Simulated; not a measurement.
# Single-point calculation of Ge₆H

System: Ge₆H (slab, 7 atoms in the cell).
Method: DFT, PBE, plane waves, PAW, PAW set soft_1, no spin polarisation.

The structure derives from an entry of the Crystallography Open Database. Figures and captions count atoms from 1; the log counts them from 0 in places.

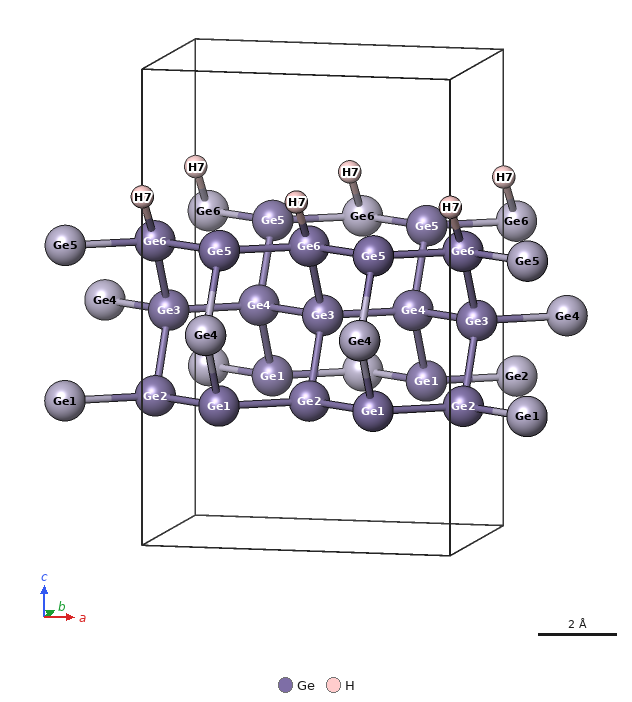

*The input geometry (ball-and-stick view of the 2 × 1 repeat of the cell, with the vacuum cut short, seen slightly off an axis; neighbours outside the cell are drawn fainter; atoms are numbered from 1 in the order of the input).*

### Results in brief

- outcome: converged
- electrons treated: 85
- free energy: −25781.4523 eV
- Fermi energy: −0.834 eV
- gap on the k-point mesh: none (metallic)
- largest force (length of the vector): 1.100 eV/Å
- hardware: 4 threads of Arm Neoverse V1, 24 GiB of memory available, shared host
- wall time: 15 s (CPU time 57 s)
- peak memory: 0.81 GiB

### Remarks

Settings chosen away from the usual ones: scf.eigensolver.kind set to davidson; basis.precision set to f64; scf.n_extra_bands set to 2; scf.lower_state_search set to light; basis.ecutwfc removed.

### Input
```yaml
crystal:
  lattice:
    - [4.0740542216, 0.0, 0.0]
    - [0.0, 5.761582734, 0.0]
    - [0.0, 0.0, 19.5242196567]
  atoms:
    - { symbol: Ge, position: [0.5, 0.0, 0.204873745] }
    - { symbol: Ge, position: [0.0, 0.25, 0.204873745] }
    - { symbol: Ge, position: [0.0, 0.500515658, 0.3087424243] }
    - { symbol: Ge, position: [0.5, 0.749484342, 0.3087424243] }
    - { symbol: Ge, position: [0.5, 0.0069199668, 0.410987983] }
    - { symbol: Ge, position: [0.0, 0.2430800332, 0.410987983] }
    - { symbol: H, position: [1.0, 0.0069199668, 0.4790140778] }
basis:
  precision: f64
kpoints:
  mp_grid: { grid: [7, 5, 1] }
hamiltonian:
  xc: pbe
  pseudopotentials: { kind: paw, paw: { folder: soft_1 } }
scf:
  occupations: { method: gaussian, width: 0.1 }
  eigensolver: { kind: davidson }
  n_extra_bands: 2
  lower_state_search: light
output:
  forces: true
  eigenvalues: true
efield:
  axis: 3
  dipole_correction: true
  ramp_width: 0.04
```

Command:
```bash
dft run input.yaml --threads 4 --pin off --max-ram 12288MiB --backend cpu --events-out ev --progress --plain --runs-dir out
```

### Output
```
scf.n_extra_bands = 2 over 43 filled bands (N_el = 85.0): the run solves 45 bands
Engine: dft, aarch64-unknown-linux-gnu
Pseudopotentials: kind: paw
Pseudopotential: Ge, paw, valence charge 14, recommended cutoff 420 eV (normal), [file]
Pseudopotential: H, paw, valence charge 1, recommended cutoff 420 eV (normal), [file]
Functional definition: PBE
  parameter kappa = 0.804
  parameter beta = 0.06672455060314922
  exchange = pbe_x(kappa = kappa, mu = beta*pi^2/3)
  correlation = pbe_c(beta = beta)
Crystal: 7 atoms, lattice volume = 458.292 Å³
Basis set: ecut = 420 eV, 8999 PW (Γ), exchange–correlation on 60×80×270 points (8 copies of the dense FFT grid, shifted against one another)
Bands: 45, of which v1, the nominal top of the filled ones, is band 43 counted from 1 (42 counted from 0)
Symmetry: 2 space group operations
Space group: Pm (ITA 6), of the structure as read, at distance tolerance 7.7e-5 Å
k-points: 12 of 35 (time reversal used)
Non-local potential: Ge, projectors of the file, l = 0: 2, l = 1: 2, l = 2: 3, l = 3: 1
Non-local potential: H, projectors of the file, l = 0: 2, l = 1: 1
PAW form: soft (Blöchl's): semilocal exchange-correlation on the pseudo side does not see the compensation charge
PAW one-centre angular grid: Ge, 590 points (default); XC on 64 Gauss nodes
PAW one-centre angular grid: H, 110 points (default); XC on 64 Gauss nodes
Initial density: superposition of atomic densities (neutral atoms: chi_scale 0, normalization atom)
Initial wavefunctions: pseudopotential atomic-orbital guess
Functional: x = pbe(κ = 0.804, μ = 0.2195149727645171), c = pbe(β = 0.06672455060314922)
iter 1 solved again at ethr=2.26e-3 eV; its pass at ethr=1.00e-1 eV (dr2=1.92e0 eV) is discarded
SCF iter   1: F=—  HF=-25781.839437 eV  |F-HF|=—  |Δ(HF+E_count)|=         —  Δρ=1.77e-2  dr2=2.07e0  ethr=2.26e-3  p=0.000 e·Å  D=7.28e-7 V/Å  ΔV_dip=-0.00 eV  dr2_dipole=1.42e-1  V_vac-E_F(+/−)=5.82/5.82 eV  ⟨swp⟩=3.7  Hψ=2656  notcnv=0
efield: sawtooth ramp at fractional position 0.8219 (placed from the atoms, in the widest stretch of the axis that holds none; the zero of the levels goes with the place), width 0.0400; the density the first Hamiltonian is built on has a dipole p = 0.000 e·Å; the dipole correction subtracts the counter field D = 7.28e-7 V/Å, which shifts the + side's vacuum level by -0.00 eV against the − side's; the planar-averaged density in the ramp window peaks in size at 1.3e-6 e/Å³
preconditioner: auto → LDOS  [insulator: Δε(μ)=0.208 eV  Ē_g=19.368 eV  σ=0.100 eV  W_gap=0.75  n_scr=72 (ndim 8)  ℏωp=16.0 eV  f_vac=0.601  D(μ)=0.66/eV (n_scr^D=2)  ε∞_Penn≈1.7  β→1.0]
SCF iter   2: F=—  HF=-25781.555654 eV  |F-HF|=—  |Δ(HF+E_count)|=   2.84e-1  Δρ=7.02e-3  dr2=8.16e-1  ethr=2.26e-3  p=-0.096 e·Å  D=-3.78e-2 V/Å  ΔV_dip=0.74 eV  dr2_dipole=2.04e-1  V_vac-E_F(+/−)=4.89/4.15 eV  ⟨swp⟩=4.9  Hψ=1360  notcnv=0
SCF iter   3: F=—  HF=-25781.462359 eV  |F-HF|=—  |Δ(HF+E_count)|=   9.33e-2  Δρ=1.79e-3  dr2=9.92e-2  ethr=9.60e-4  p=-0.027 e·Å  D=-1.08e-2 V/Å  ΔV_dip=0.21 eV  dr2_dipole=3.07e-2  V_vac-E_F(+/−)=4.96/4.75 eV  ⟨swp⟩=4.2  Hψ=1285  notcnv=0
iter 4 solved again at ethr=6.57e-6 eV; its pass at ethr=1.17e-4 eV (dr2=5.58e-3 eV) is discarded
SCF iter   4: F=—  HF=-25781.454056 eV  |F-HF|=—  |Δ(HF+E_count)|=   8.30e-3  Δρ=8.87e-4  dr2=6.62e-3  ethr=6.57e-6  p=-0.049 e·Å  D=-1.95e-2 V/Å  ΔV_dip=0.38 eV  dr2_dipole=1.43e-5  V_vac-E_F(+/−)=4.93/4.55 eV  ⟨swp⟩=4.1  Hψ=2630  notcnv=0
eigensolver tolerance schedule calibrated: the retry pair's looser diagonalisation under-reported the residual by θ = 0.16 (0.13/decade); ethr = c·dr2/N_el runs at the constant in force after the calibration composes with the one it found (an armed cap, an earlier calibration), c = 6.4e-2
SCF iter   5: F=—  HF=-25781.452303 eV  |F-HF|=—  |Δ(HF+E_count)|=   1.75e-3  Δρ=2.16e-4  dr2=9.20e-4  ethr=4.97e-6  p=-0.048 e·Å  D=-1.88e-2 V/Å  ΔV_dip=0.37 eV  dr2_dipole=3.33e-4  V_vac-E_F(+/−)=4.89/4.52 eV  ⟨swp⟩=4.2  Hψ=1292  notcnv=0
SCF iter   6: F=—  HF=-25781.452317 eV  |F-HF|=—  |Δ(HF+E_count)|=   1.41e-5  Δρ=6.62e-5  dr2=2.92e-5  ethr=6.90e-7  p=-0.049 e·Å  D=-1.95e-2 V/Å  ΔV_dip=0.38 eV  dr2_dipole=5.62e-8  V_vac-E_F(+/−)=4.89/4.51 eV  ⟨swp⟩=3.8  Hψ=1217  notcnv=0
SCF iter   7: F=—  HF=-25781.452283 eV  |F-HF|=—  |Δ(HF+E_count)|=   3.35e-5  Δρ=2.71e-5  dr2=3.93e-6  ethr=2.19e-8  p=-0.050 e·Å  D=-1.96e-2 V/Å  ΔV_dip=0.38 eV  dr2_dipole=7.35e-7  V_vac-E_F(+/−)=4.89/4.51 eV  ⟨swp⟩=5.0  Hψ=1878  notcnv=0
SCF iter   8: F=—  HF=-25781.452284 eV  |F-HF|=—  |Δ(HF+E_count)|=   2.61e-7  Δρ=8.04e-6  dr2=3.05e-7  ethr=2.95e-9  p=-0.049 e·Å  D=-1.95e-2 V/Å  ΔV_dip=0.38 eV  dr2_dipole=7.05e-9  V_vac-E_F(+/−)=4.89/4.51 eV  ⟨swp⟩=4.2  Hψ=1577  notcnv=0
SCF iter   9: F=-25781.452284 eV  HF=-25781.452284 eV  |F-HF|=2.58e-10  |Δ(HF+E_count)|=   4.47e-9  Δρ=2.51e-6  dr2=3.43e-8  ethr=2.29e-10  p=-0.049 e·Å  D=-1.95e-2 V/Å  ΔV_dip=0.38 eV  dr2_dipole=4.92e-10  V_vac-E_F(+/−)=4.89/4.51 eV  ⟨swp⟩=4.2  Hψ=1883  notcnv=0
SCF 1 converged in 9 iterations: F = -25781.452284 eV  dr2 = 3.43e-8
  Residual-converged pass: ⟨swp⟩=3.2  Hψ=948  notcnv=0  max |occ|·‖R‖ = 6.3e-6 eV (tolerance 6.7e-6 eV)  dr2=3.47e-8  dr2_onsite=1.06e-8  max |Δocc| = 1.3e-8
  greatest PAW one-centre occupation: 0.998 electrons in one spin orbital (limit 2), on the Ge atom at site 4 (counted from 0), in its partial waves of l = 2
SCF converged after 9 iterations
Free energy (F): -25781.452284 eV
Harris-Foulkes:  -25781.452284 eV  (|F-HF|=2.58e-10)
Internal energy: -25781.446800 eV  (E = F + TS)
E sigma→0 (E₀):  -25781.449542 eV
Entropy (-TS):   -0.005483 eV (-0.783 meV/atom)
Fermi energy:    -0.834123 eV
Dipole field:    D = -0.019521 V/Å  (p = -0.049441 e·Å, saw-weighted, corrected)
Work function:   Φ+ = 4.8913 eV   Φ− = 4.5101 eV
Levels:          The Fermi level and band energies are counted from a zero that moves with the ramp; work functions are not
--- Per-component energies (eV) ---
  E_band       = -1654.789346
  E_kinetic    = 560.822613
  E_local      = -58170.578098  (includes V_loc(G=0)·N_el)
  E_nonlocal   = 1294.767644
  E_hartree    = 28390.503040
  E_xc         = -434.897493
  E_vxc        = -395.950095  (∫ρ·V_xc dr)
  E_paw        = -12066.029299  (= ΣΔE_a)
  E_vpaw       = -1723.828566  (= ΣTr[D̂ρ^β])
  E_aug_tail   = -0.000667  (compensation charges beyond the density's cutoff)
  E_efield     = 0.000483  (sawtooth field / dipole correction)
  E_vefield    = -1.027044  (∫n·V_field dr)
  E_ewald      = 14643.964977
  E_smearing   = -0.005483  (= −TS)
  E_closure    = 0.000000  (closes the sum)
  Σ components = -25781.452284   (vs F -25781.452284, Δ=0.00e0)
--- Forces (eV/Å), atoms counted from 1 ---
  atom   1  Ge     0.00000000     0.30028234     0.12812955
  atom   2  Ge     0.00000000    -0.28292176     0.16062781
  atom   3  Ge    -0.00000000     0.33461097    -0.44692769
  atom   4  Ge     0.00000000    -0.11231025    -0.19692525
  atom   5  Ge    -0.00000000    -0.08761946    -0.35189429
  atom   6  Ge     0.00000000    -0.84128696     0.70897178
  atom   7  H      0.00000000     0.68923193    -0.00200484
  max |Σ_I F_I| component: 2.29e-5 eV/Å
--- Band table (eV; the first three rows and the last of 12) ---
  k-point 0: bands = ["-25.4459", "-25.4097", "-25.4071", "-25.3839", "-25.3740", "-25.3557", "-25.3409", "-25.3251", "-25.3138", "-25.3035", "-25.2787", "-25.2516", "-25.2439", "-25.2037", "-25.1937", "-25.1662", "-25.1643", "-25.1544", "-25.1438", "-25.1327", "-25.1289", "-25.1226", "-25.1202", "-25.1070", "-25.0754", "-25.0633", "-25.0199", "-25.0181", "-24.9982", "-24.9363", "-12.4691", "-11.1143", "-9.7609", "-8.5112", "-6.2460", "-4.7810", "-3.7009", "-3.0644", "-2.9949", "-2.0948", "-1.9652", "-0.9440", "-0.5306", "-0.3579", "0.7424"]
  k-point 1: bands = ["-25.4433", "-25.4114", "-25.4048", "-25.3873", "-25.3726", "-25.3564", "-25.3422", "-25.3202", "-25.3165", "-25.3107", "-25.2787", "-25.2479", "-25.2406", "-25.2050", "-25.1933", "-25.1644", "-25.1644", "-25.1576", "-25.1425", "-25.1349", "-25.1313", "-25.1235", "-25.1129", "-25.1048", "-25.0763", "-25.0643", "-25.0209", "-25.0193", "-24.9975", "-24.9367", "-12.3303", "-11.1010", "-10.3315", "-7.8803", "-6.5601", "-4.7656", "-3.7589", "-2.9292", "-2.8402", "-1.9539", "-1.8638", "-1.2422", "-0.4716", "-0.1758", "0.3087"]
  k-point 2: bands = ["-25.4372", "-25.4170", "-25.4006", "-25.3908", "-25.3698", "-25.3576", "-25.3460", "-25.3214", "-25.3199", "-25.3102", "-25.2826", "-25.2447", "-25.2297", "-25.2116", "-25.1918", "-25.1685", "-25.1596", "-25.1568", "-25.1427", "-25.1405", "-25.1319", "-25.1242", "-25.1048", "-25.1006", "-25.0779", "-25.0666", "-25.0227", "-25.0210", "-24.9965", "-24.9373", "-11.9290", "-11.3225", "-10.8683", "-7.0444", "-6.9276", "-5.2292", "-3.7327", "-2.5479", "-2.1328", "-2.0466", "-1.7312", "-1.3174", "-0.8987", "-0.4624", "-0.1551"]
  k-point 11: bands = ["-25.4468", "-25.4285", "-25.4129", "-25.4005", "-25.3681", "-25.3461", "-25.3224", "-25.3135", "-25.3090", "-25.2912", "-25.2671", "-25.2631", "-25.2523", "-25.2147", "-25.1938", "-25.1755", "-25.1696", "-25.1643", "-25.1462", "-25.1351", "-25.1203", "-25.1115", "-25.1035", "-25.0931", "-25.0738", "-25.0639", "-25.0387", "-25.0306", "-24.9676", "-24.9441", "-10.7125", "-10.3908", "-9.5247", "-8.5341", "-8.0694", "-7.6546", "-4.6548", "-3.7669", "-3.3804", "-2.9561", "-2.1942", "-1.3511", "-0.9715", "-0.2541", "0.2218"]
```

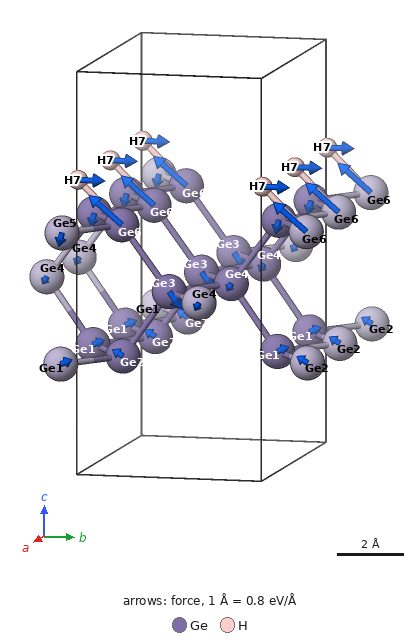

*Forces on the atoms as blue arrows (ball-and-stick view of the 2 × 1 repeat of the cell, with the vacuum cut short, seen slightly off an axis; neighbours outside the cell are drawn fainter; atoms are numbered from 1 in the order of the input).*

The largest act on Ge6 (1.10 eV/Å); H7 (0.69 eV/Å); Ge3 (0.56 eV/Å); Ge5 (0.36 eV/Å). The geometry is not a stationary point of this energy.
